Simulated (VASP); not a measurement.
# Nb2AlC: cell size against the level of theory, part 3 of 3

Aim: relax Nb2AlC at several levels and hold each cell against experiment. The start is a computed cell from the Materials Project.

VASP 6.6.1, plane waves and PAW; the level of theory is named at each step.

So far. Step 3 (Relaxation with PBEsol): It ends at 14.34 Å³/atom, -2.5 % from the start, with -0.05 GPa left. The conventional cell has a = 3.094 and c = 13.841 Å. Step 4 (Relaxation with r2SCAN): It ends at 14.58 Å³/atom, -0.9 % from the start, with -0.11 GPa left. The conventional cell has a = 3.109 and c = 13.938 Å.

## 5. Relaxation with r2SCAN + rVV10

This step: r2SCAN with rVV10; plane waves and PAW (Al, Nb_sv, C) (VASP 6.6.1).

LUSE_VDW switches on a nonlocal correlation term for dispersion.

File INCAR:

```
SYSTEM = Nb2AlC
PREC = Accurate
ENCUT = 560
EDIFF = 1E-06
NELM = 100
ISMEAR = -1
SIGMA = 0.05
LREAL = .FALSE.
ALGO = Normal
METAGGA = R2SCAN
LUSE_VDW = .TRUE.
IVDW_NL = 2
BPARAM = 11.95
CPARAM = 0.0093
LASPH = .TRUE.
NBANDS = 41
LORBIT = 11
LWAVE = .FALSE.
LCHARG = .FALSE.
KPAR = 8
IBRION = 2
NSW = 60
ISIF = 3
EDIFFG = -0.01
```

File POSCAR:

```
Nb2AlC
1.0
    3.1225695162      0.0000000000      0.0000000000
   -1.5612847581      2.7042245261      0.0000000000
    0.0000000000      0.0000000000     13.9380655300
Al Nb C
2 4 2
Direct
    0.3333333300      0.6666666700      0.7500000000
    0.6666666700      0.3333333300      0.2500000000
    0.3333333300      0.6666666700      0.0897486000
    0.6666666700      0.3333333300      0.5897486000
    0.6666666700      0.3333333300      0.9102514000
    0.3333333300      0.6666666700      0.4102514000
    0.0000000000      0.0000000000      0.0000000000
    0.0000000000      0.0000000000      0.5000000000
```

File KPOINTS:

```
Automatic mesh
0
Gamma
10 10 2
0 0 0
```

PAW data sets: Al, Nb_sv and C (PBE family, release 64).

On the command line:

```sh
$ mpirun -np 8 vasp_std
```

The log of the run:

```text
[banner, memory and clock lines left out]
running    8 mpi-ranks, on    1 nodes
[...]
[... a notice as in an earlier step ...]

|                                                                             |
|               ----> ADVICE to this user running VASP <----                  |
|                                                                             |
|     You have switched on vdW-DFT.                                           |
|     This routine was written and supplied by Jiri Klimes. We recommend      |
|     that you carefully read and cite the following publications:            |
|       J. Klimes, D.R. Bowler, A. Michelides                                 |
|          J. Phys.: Cond Matt. 22 022201 (2010)                              |
|       J. Klimes, D.R. Bowler, A. Michelides                                 |
|          Phys. Rev. B. 83, 195131 (2011)                                    |
|     and references therein.                                                 |
[...]
Total rVV10 correction in eV:      1.0885478    70.7424975
Total rVV10 correction in eV:      1.0885478    70.7424975
Total rVV10 correction in eV:      1.0885478    70.7424975
Total rVV10 correction in eV:      1.0885478    70.7424975
Total rVV10 correction in eV:      1.0885473    70.7424975
Total rVV10 correction in eV:      1.0885473    70.7424975
Total rVV10 correction in eV:      1.0885473    70.7424975
Total rVV10 correction in eV:      1.0885473    70.7424975
Total rVV10 correction in eV:      1.0885473    70.7424975
Total rVV10 correction in eV:      1.0885473    70.7424975
Total rVV10 correction in eV:      1.0885473    70.7424975
Total rVV10 correction in eV:      1.0885473    70.7424975
   1 F= -.13644856E+03 E0= -.13643708E+03  d E =-.136449E+03
[... from here on, the cycles between the ionic steps are left out ...]
   2 F= -.13636768E+03 E0= -.13635918E+03  d E =0.808724E-01
   3 F= -.13647525E+03 E0= -.13646500E+03  d E =-.266895E-01
   4 F= -.13647525E+03 E0= -.13646503E+03  d E =-.266914E-01
   5 F= -.13647659E+03 E0= -.13646658E+03  d E =-.134157E-02
   6 F= -.13647666E+03 E0= -.13646670E+03  d E =-.141424E-02
   7 F= -.13647664E+03 E0= -.13646659E+03  d E =0.205717E-04
   8 F= -.13647667E+03 E0= -.13646668E+03  d E =-.848722E-05
[...]
reached required accuracy - stopping structural energy minimisation
```

Elapsed: 9 min, on 8 MPI ranks of Intel Xeon 6975P-C (Granite Rapids), shared host; peak memory 4.8 GiB.

Parts of OUTCAR (step 5):

```text
  Total       -0.0177528     -0.0177528      0.0048551     -0.0000000     -0.0000000      0.0000000
  in kB       -0.2451067     -0.2451067      0.0670328     -0.0000000     -0.0000000      0.0000000
  external PRESSURE =      -0.1410602 kB  Pullay stress =       0.0000000 kB

 POSITION                                       TOTAL-FORCE (eV/Angst)
 -----------------------------------------------------------------------------------
     -0.00000      1.79152     10.43734         0.000000     -0.000000      0.000000
      1.55150      0.89576      3.47911        -0.000000      0.000000      0.000000
     -0.00000      1.79152      1.23830         0.000000     -0.000000      0.004446
      1.55150      0.89576      8.19653        -0.000000      0.000000      0.004446
      1.55150      0.89576     12.67816        -0.000000      0.000000     -0.004446
     -0.00000      1.79152      5.71993         0.000000     -0.000000     -0.004446
      0.00000      0.00000      0.00000        -0.000000     -0.000000      0.000000
      3.10300     -0.00000      6.95823        -0.000000     -0.000000      0.000000
 -----------------------------------------------------------------------------------
    total drift:                               -0.000022      0.000013     -0.000001

  FREE ENERGIE OF THE ION-ELECTRON SYSTEM (eV)
  ---------------------------------------------------
  free  energy   TOTEN  =      -136.4766711338 eV

  energy  without entropy=     -136.4566905230  energy(sigma->0) =     -136.46668083

[... 2 parts as in an earlier step ...]

[... 2 further parts left out ...]
[key lines of the parts left out:]
E-fermi :  10.5108
```

Relaxation path:

```csv
step,energy less that of the first step (eV),largest force (eV/Å),pressure (GPa),volume (Å³)
1,0.0000,0.4046,-3.55,117.69
2,0.0809,0.6809,8.38,112.22
3,-0.0267,0.0751,0.15,115.83
4,-0.0267,0.0681,0.22,115.79
5,-0.0280,0.0068,0.09,115.96
6,-0.0281,0.0116,0.06,116.02
7,-0.0281,0.0111,-0.10,116.10
8,-0.0281,0.0044,-0.01,116.04
```

```csv
"conventional cell, symmetrised",before,after,change
a (Å),3.123,3.103,-0.6 %
b (Å),3.123,3.103,-0.6 %
c (Å),13.938,13.916,-0.2 %
volume (Å³/atom),14.71,14.51,-1.4 %
```

The atoms that moved most (Å, as changes of fractional coordinates times the final cell):

```csv
atom,dx,dy,dz,length
Nb6,0.000,0.000,0.011,0.011
Nb3,0.000,0.000,-0.011,0.011
Nb4,0.000,0.000,-0.011,0.011
Nb5,0.000,0.000,0.011,0.011
```

The relaxed structure:

```xyz
8
Lattice="3.1030 0.0000 0.0000 -1.5515 2.6873 0.0000 0.0000 0.0000 13.9165" Properties=species:S:1:pos:R:3 pbc="T T T"
Al    0.0000    1.7915   10.4373
Al    1.5515    0.8958    3.4791
Nb    0.0000    1.7915    1.2383
Nb    1.5515    0.8958    8.1965
Nb    1.5515    0.8958   12.6782
Nb    0.0000    1.7915    5.7199
C     0.0000    0.0000    0.0000
C     0.0000    0.0000    6.9582
```

It ends at 14.51 Å³/atom, -1.4 % from the start, with -0.01 GPa left. The conventional cell has a = 3.103 and c = 13.916 Å. Against plain r2SCAN, the dispersion term moves a by -0.2 % and c by -0.2 %.

## 6. Relaxation with vdW-DF-cx

This step: vdW-DF-cx; plane waves and PAW (Al, Nb_sv, C) (VASP 6.6.1).

vdW-DF-cx takes its exchange from the same plasmon model as its correlation.

Edit INCAR of step 5 so:

```diff
@@ -9,7 +9,5 @@
 ALGO = Normal
-METAGGA = R2SCAN
+GGA = CX
+AGGAC = 0
 LUSE_VDW = .TRUE.
-IVDW_NL = 2
-BPARAM = 11.95
-CPARAM = 0.0093
 LASPH = .TRUE.
```

POSCAR is that of step 5.

KPOINTS is that of step 5.

On the command line:

```sh
$ mpirun -np 8 vasp_std
```

The log of the run:

```text
[banner, memory and clock lines left out]
running    8 mpi-ranks, on    1 nodes
[...]
[... a notice as in an earlier step ...]

 [... a notice as in an earlier step ...]

 [... a notice as in an earlier step ...]

 LDA part: xc-table for (Slater+PW92), standard interpolation
 POSCAR, INCAR and KPOINTS ok, starting setup
[...]
entering main loop
       N       E                     dE             d eps       ncg     rms          rms(c)
DAV:   1     0.789391294276E+03    0.78939E+03   -0.36370E+04  2296   0.171E+03
DAV:   2     0.746045646197E+01   -0.78193E+03   -0.76163E+03  2778   0.656E+02
DAV:   3    -0.614726188157E+02   -0.68933E+02   -0.67764E+02  3864   0.145E+02
DAV:   4    -0.658772101874E+02   -0.44046E+01   -0.43581E+01  3568   0.325E+01
[...]
DAV:  12    -0.575223729320E+02   -0.45068E-04   -0.24818E-04  3968   0.108E-01    0.153E-02
DAV:  13    -0.575223703131E+02    0.26189E-05   -0.38483E-05  2944   0.346E-02    0.582E-03
DAV:  14    -0.575223697682E+02    0.54495E-06   -0.49876E-06  2456   0.155E-02
   1 F= -.57522370E+02 E0= -.57512705E+02  d E =-.575224E+02
[... from here on, the cycles between the ionic steps are left out ...]
   2 F= -.57378122E+02 E0= -.57370477E+02  d E =0.144247E+00
   3 F= -.57570596E+02 E0= -.57561904E+02  d E =-.482259E-01
   4 F= -.57570609E+02 E0= -.57561933E+02  d E =-.482392E-01
   5 F= -.57572099E+02 E0= -.57563563E+02  d E =-.148971E-02
   6 F= -.57572152E+02 E0= -.57563640E+02  d E =-.154294E-02
   7 F= -.57572151E+02 E0= -.57563642E+02  d E =-.154219E-02
   8 F= -.57572174E+02 E0= -.57563648E+02  d E =-.229542E-04
 trial-energy change:   -0.000023  1 .order   -0.000031   -0.000092    0.000030
 step:   0.6092(harm=  0.6859)  dis= 0.00027  next Energy=   -57.572179 (dE=-0.283E-04)
 reached required accuracy - stopping structural energy minimisation
```

Wall time 6.2 min (8 MPI ranks); peak memory 5.4 GiB.

OUTCAR, selected parts (step 6):

```text
  Total       -0.0634951     -0.0634951     -0.0519293     -0.0000000      0.0000000     -0.0000000
  in kB       -0.8806866     -0.8806866     -0.7202675     -0.0000000      0.0000000     -0.0000000
  external PRESSURE =      -0.8272136 kB  Pullay stress =       0.0000000 kB

 POSITION                                       TOTAL-FORCE (eV/Angst)
 -----------------------------------------------------------------------------------
     -0.00000      1.78985     10.40895         0.000000     -0.000000      0.000000
      1.55005      0.89492      3.46965         0.000000      0.000000      0.000000
     -0.00000      1.78985      1.23151        -0.000000      0.000000     -0.005964
      1.55005      0.89492      8.17081         0.000000      0.000000     -0.005964
      1.55005      0.89492     12.64709         0.000000     -0.000000      0.005964
     -0.00000      1.78985      5.70779        -0.000000     -0.000000      0.005964
     -0.00000      0.00000     -0.00000         0.000000      0.000000      0.000000
     -0.00000      0.00000      6.93930         0.000000      0.000000      0.000000
 -----------------------------------------------------------------------------------
    total drift:                               -0.000023      0.000013     -0.000001

  FREE ENERGIE OF THE ION-ELECTRON SYSTEM (eV)
  ---------------------------------------------------
  free  energy   TOTEN  =       -57.5721740917 eV

  energy  without entropy=      -57.5551217705  energy(sigma->0) =      -57.56364793

[... 2 parts as in an earlier step ...]

[... 2 further parts left out ...]
[key lines of the parts left out:]
E-fermi :  10.4111
```

It ends at 14.44 Å³/atom, -1.9 % from the start, with -0.08 GPa left. The conventional cell has a = 3.100 and c = 13.879 Å.

## 7. Relaxation with optB86b-vdW

This step: optB86b-vdW; plane waves and PAW (Al, Nb_sv, C) (VASP 6.6.1).

optB86b-vdW pairs nonlocal correlation with a less repulsive exchange of B86b form.

Edit INCAR of step 6 so:

```diff
@@ -9,5 +9,7 @@
 ALGO = Normal
-GGA = CX
+GGA = MK
 AGGAC = 0
 LUSE_VDW = .TRUE.
+PARAM1 = 0.1234
+PARAM2 = 1
 LASPH = .TRUE.
```

POSCAR is that of step 6.

KPOINTS is that of step 6.

On the command line:

```sh
$ mpirun -np 8 vasp_std
```

The log of the run:

```text
[... set-up lines as in an earlier step ...]
 entering main loop
       N       E                     dE             d eps       ncg     rms          rms(c)
DAV:   1     0.791468839869E+03    0.79147E+03   -0.36388E+04  2296   0.171E+03
DAV:   2     0.869272069164E+01   -0.78278E+03   -0.76252E+03  2778   0.656E+02
DAV:   3    -0.604374787519E+02   -0.69130E+02   -0.67959E+02  3864   0.145E+02
DAV:   4    -0.648528906431E+02   -0.44154E+01   -0.43688E+01  3568   0.325E+01
[...]
DAV:  12    -0.562549942009E+02   -0.53906E-04   -0.28479E-04  4008   0.118E-01    0.193E-02
DAV:  13    -0.562549875885E+02    0.66125E-05   -0.70595E-05  3096   0.423E-02    0.742E-03
DAV:  14    -0.562549872291E+02    0.35932E-06   -0.66435E-06  2584   0.187E-02
   1 F= -.56254987E+02 E0= -.56245209E+02  d E =-.562550E+02
[... from here on, the cycles between the ionic steps are left out ...]
   2 F= -.56190541E+02 E0= -.56182467E+02  d E =0.644467E-01
   3 F= -.56279336E+02 E0= -.56270368E+02  d E =-.243485E-01
   4 F= -.56279336E+02 E0= -.56270380E+02  d E =-.243489E-01
   5 F= -.56280720E+02 E0= -.56271931E+02  d E =-.138403E-02
   6 F= -.56280741E+02 E0= -.56271969E+02  d E =-.140512E-02
   7 F= -.56280740E+02 E0= -.56271971E+02  d E =-.140426E-02
   8 F= -.56280749E+02 E0= -.56271965E+02  d E =-.907791E-05
 trial-energy change:   -0.000009  1 .order   -0.000019   -0.000068    0.000030
 step:   0.4882(harm=  0.6254)  dis= 0.00014  next Energy=   -56.280757 (dE=-0.169E-04)
 reached required accuracy - stopping structural energy minimisation
```

Elapsed: 5.8 min, on 8 MPI ranks; peak memory 5.4 GiB.

Parts of OUTCAR (step 7):

```text
  Total       -0.0675481     -0.0675481     -0.0344527      0.0000000      0.0000000      0.0000000
  in kB       -0.9301306     -0.9301306     -0.4744101      0.0000000      0.0000000      0.0000000
  external PRESSURE =      -0.7782237 kB  Pullay stress =       0.0000000 kB

 POSITION                                       TOTAL-FORCE (eV/Angst)
 -----------------------------------------------------------------------------------
     -0.00000      1.79561     10.41751         0.000000     -0.000000      0.000000
      1.55505      0.89781      3.47250        -0.000000     -0.000000      0.000000
     -0.00000      1.79561      1.23392        -0.000000      0.000000     -0.007109
      1.55505      0.89781      8.17893         0.000000     -0.000000     -0.007109
      1.55505      0.89781     12.65609         0.000000     -0.000000      0.007109
     -0.00000      1.79561      5.71109        -0.000000      0.000000      0.007109
      1.55505      2.69342     13.89001         0.000000     -0.000000      0.000000
      1.55505      2.69342      6.94501         0.000000     -0.000000      0.000000
 -----------------------------------------------------------------------------------
    total drift:                               -0.000023      0.000013     -0.000001

  FREE ENERGIE OF THE ION-ELECTRON SYSTEM (eV)
  ---------------------------------------------------
  free  energy   TOTEN  =       -56.2807494753 eV

  energy  without entropy=      -56.2631812917  energy(sigma->0) =      -56.27196538

[... 2 parts as in an earlier step ...]

[... 2 further parts left out ...]
[key lines of the parts left out:]
E-fermi :  10.3311
```

It ends at 14.54 Å³/atom, -1.1 % from the start, with -0.08 GPa left. The conventional cell has a = 3.110 and c = 13.890 Å.

## 8. Relaxation with r2SCAN + D4

This step: r2SCAN with D4; plane waves and PAW (Al, Nb_sv, C) (VASP 6.6.1).

A dispersion term adds the long-range attraction that semilocal functionals lack. D4 lets the coefficients depend on atomic charges too.

Edit INCAR of step 7 so:

```diff
@@ -9,7 +9,8 @@
 ALGO = Normal
-GGA = MK
-AGGAC = 0
-LUSE_VDW = .TRUE.
-PARAM1 = 0.1234
-PARAM2 = 1
+METAGGA = R2SCAN
+IVDW = 13
+VDW_S6 = 1
+VDW_S8 = 0.6018749
+VDW_A1 = 0.51559235
+VDW_A2 = 5.77342911
 LASPH = .TRUE.
```

POSCAR is that of step 7.

KPOINTS is that of step 7.

On the command line:

```sh
$ mpirun -np 8 vasp_std
```

The log of the run:

```text
[... set-up lines as in an earlier step ...]
 entering main loop
       N       E                     dE             d eps       ncg     rms          rms(c)
[... 15 cycles as in an earlier step ...]
   1 F= -.13843096E+03 E0= -.13841945E+03  d E =-.138431E+03
[... from here on, the cycles between the ionic steps are left out ...]
   2 F= -.13833601E+03 E0= -.13832761E+03  d E =0.949535E-01
   3 F= -.13846174E+03 E0= -.13845152E+03  d E =-.307735E-01
   4 F= -.13846174E+03 E0= -.13845155E+03  d E =-.307766E-01
   5 F= -.13846283E+03 E0= -.13845285E+03  d E =-.108875E-02
   6 F= -.13846286E+03 E0= -.13845297E+03  d E =-.111914E-02
   7 F= -.13846288E+03 E0= -.13845296E+03  d E =-.114287E-02
   8 F= -.13846288E+03 E0= -.13845296E+03  d E =-.114396E-02
[...]
reached required accuracy - stopping structural energy minimisation
```

Run time: 2.8 min. Hardware: 8 MPI ranks; peak memory 3 GiB.

OUTCAR, selected parts (step 8):

```text
  Edisp (eV):   -0.90758

  Total       0.02354     0.02354     0.07292    -0.00000     0.00000     0.00000
  in kB       0.32561     0.32561     1.00856    -0.00000     0.00000     0.00000
  external pressure =        0.55 kB  Pullay stress =        0.00 kB

 POSITION                                       TOTAL-FORCE (eV/Angst)
 -----------------------------------------------------------------------------------
     -0.00000      1.79101     10.42469         0.000000      0.000000      0.000000
      1.55106      0.89550      3.47490         0.000000      0.000000      0.000000
     -0.00000      1.79101      1.23681        -0.000000     -0.000000      0.009544
      1.55106      0.89550      8.18660         0.000000      0.000000      0.009544
      1.55106      0.89550     12.66277         0.000000      0.000000     -0.009544
     -0.00000      1.79101      5.71298        -0.000000     -0.000000     -0.009544
      0.00000      0.00000      0.00000         0.000000      0.000000      0.000000
      0.00000      0.00000      6.94979         0.000000      0.000000      0.000000
 -----------------------------------------------------------------------------------
    total drift:                               -0.000022      0.000013     -0.000001

  FREE ENERGIE OF THE ION-ELECTRON SYSTEM (eV)
  ---------------------------------------------------
  free  energy   TOTEN  =      -138.4628848220 eV

  energy  without entropy=     -138.4430346360  energy(sigma->0) =     -138.45295973

[... 2 parts as in an earlier step ...]

[... 2 further parts left out ...]
[key lines of the parts left out:]
E-fermi :  10.5412
```

Dispersion corrections of this kind ignore metallic screening and tend to overbind metals.

It ends at 14.48 Å³/atom, -1.6 % from the start, with 0.06 GPa left. The conventional cell has a = 3.102 and c = 13.900 Å. Against plain r2SCAN, the dispersion term moves a by -0.2 % and c by -0.3 %.

## 9. The cells as a table

This step: relaxed cells at several levels; plane waves and PAW (VASP 6.6.1).

This step runs nothing: it gathers the runs above.

Lengths are those of the conventional cell; cost is the wall time of each run, as given at its step, times its ranks, without the set-up around it. Results by level, by row:

```csv
level,volume (Å³/atom),change from the start (%),a (Å),c (Å),cost (core minutes)
LDA,14.13,-3.9,3.081,13.75,9.33
PBEsol,14.34,-2.5,3.094,13.84,12.1
r2SCAN,14.58,-0.9,3.109,13.94,27.5
r2SCAN + rVV10,14.51,-1.4,3.103,13.92,71.7
vdW-DF-cx,14.44,-1.9,3.1,13.88,49.5
optB86b-vdW,14.54,-1.1,3.11,13.89,46.3
r2SCAN + D4,14.48,-1.6,3.102,13.9,22.7
```

## 10. Summary of results

```json
{"volume, LDA": "14.13 Å³/atom", "volume, PBEsol": "14.34 Å³/atom", "volume, r2SCAN": "14.58 Å³/atom", "volume, r2SCAN + rVV10": "14.51 Å³/atom", "volume, vdW-DF-cx": "14.44 Å³/atom", "volume, optB86b-vdW": "14.54 Å³/atom", "volume, r2SCAN + D4": "14.48 Å³/atom"}
```

**Reading.** For Nb2AlC the levels give volumes between 14.13 Å³/atom (LDA) and 14.58 Å³/atom (r2SCAN), a spread of 3.2 %, while the cost of the finished runs spans a factor of 7.7. Only c has a measured value here, so the levels are not ranked on the whole cell. The costs hold the number of ionic steps as well as the price of the functional. Adding rVV10 to r2SCAN changes the volume by -0.5 % (a by -0.2 % and c by -0.2 %). Adding D4 to r2SCAN changes the volume by -0.7 % (a by -0.2 % and c by -0.3 %). Pairwise corrections of the D and TS kind ignore the screening in a metal, so they may overbind here. Within 0.02 Å all end in space group P6_3/mmc; the runs can't lower the symmetry of the start. Each is a single relaxation on the plane waves of the start cell, so larger changes of volume carry a basis-set error that was not tested here.

Comparison with the measured values:

```
              quantity  measured              LDA           PBEsol           r2SCAN   r2SCAN + rVV10        vdW-DF-cx      optB86b-vdW      r2SCAN + D4
lattice constant c (Å)     13.83  13.753 (-0.6 %)  13.841 (+0.1 %)  13.938 (+0.8 %)  13.916 (+0.6 %)  13.879 (+0.4 %)  13.890 (+0.4 %)  13.900 (+0.5 %)
```

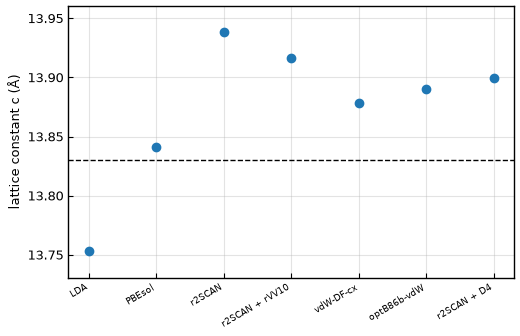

The lattice constant c by level; the dashed line is the measured value.

Measured values from pmc:8981252 (2022).

How well it matches: For the lattice constant c, of the levels listed nearest comes PBEsol (+0.1 %, good agreement) and farthest r2SCAN (+0.8 %, good agreement). The grades are ours: good and fair within 0.8 and 2 % for the lattice constant c. For lattice constants the calculation has a static lattice, without zero-point motion or thermal expansion.

[Lines on the potential files, build, host, timing and source positions are cut from VASP's logs without a mark.]

[Logs are printed without paths, hosts, clocks, repeated set-up lines and the standing remarks that a program may print on its own settings, such as how far it seeks lower states.]

[Hosts, paths, dates, database ids (printed as entryN), source tags and the programs' standing remarks are cut or masked in the printed files.]

[A measured line is paired with the nearest computed mode of its activity, which favours agreement.]

[In band tables of VASP the shares of atoms and orbitals are scaled to a sum of 1 inside the atoms' spheres.]
